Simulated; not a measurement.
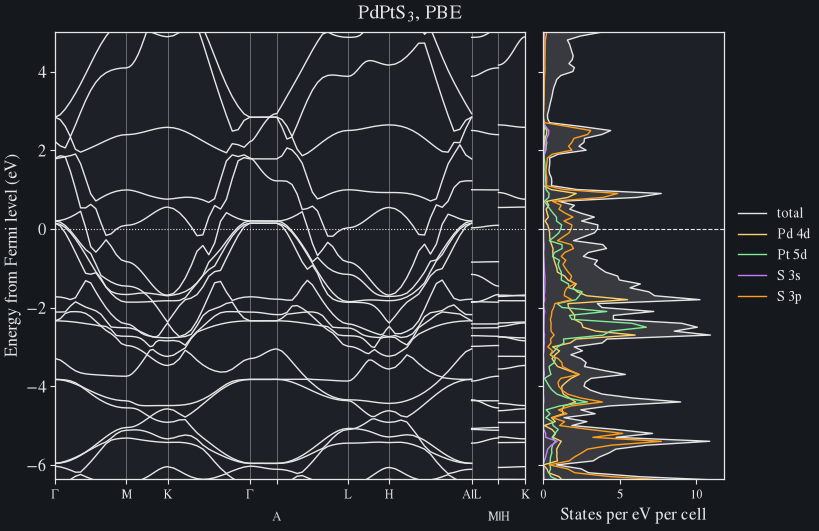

Band structure and density of states. Energies are counted from the Fermi level. The partial curves are projected on Löwdin-orthogonalised atomic shells; they sum to less than the total at higher energies, where shells without a projector contribute.

### Which Bravais lattice do the labels of the path belong to?

A hexagonal (primitive) lattice: the path Γ–M–K–Γ–A–L–H–A|L–M|H–K runs through the special points of its Brillouin zone.

Structure: PdPtS₃, space group P-6m2, 5 atoms in the cell.

Computed with an electronic-structure code: DFT PBE, scalar-relativistic, plane waves, PAW, no spin polarisation, 12×12×4 k mesh, Gaussian smearing of 0.1 eV.

### Is there a gap at the Fermi level?

A metal: 5 bands cross the Fermi level along this path.

### Which levels at Γ lie nearest to the Fermi level?

At Γ the nearest levels lie 1.73 eV below and 0.14 eV above the Fermi level.

### What is the density of states at the Fermi level?

The density of states at the Fermi level is about 3.1 per eV and cell (mean within 0.25 eV), or 0.63 per atom.

### Where is the centre of the Pd 4d band?

Over the range shown, the centre of the Pd 4d weight lies 2.6 eV below the Fermi level, and about 90 % of the shell is filled.

The structure is an invented one, so it need not be a known or stable phase. Spin-orbit coupling is left out, which matters for Pt.

Cost: the PBE single point behind this (5 atoms in its input) needed 99 s of wall time on one thread of Arm Neoverse V2, with a peak memory of 0.6 GiB. Command: `dft run input.yaml --threads 1 --pin off --max-ram 2560MiB --backend cpu --events-out ev --progress --plain --runs-dir out`. The host was shared, so the time is rough. The program was a development build.
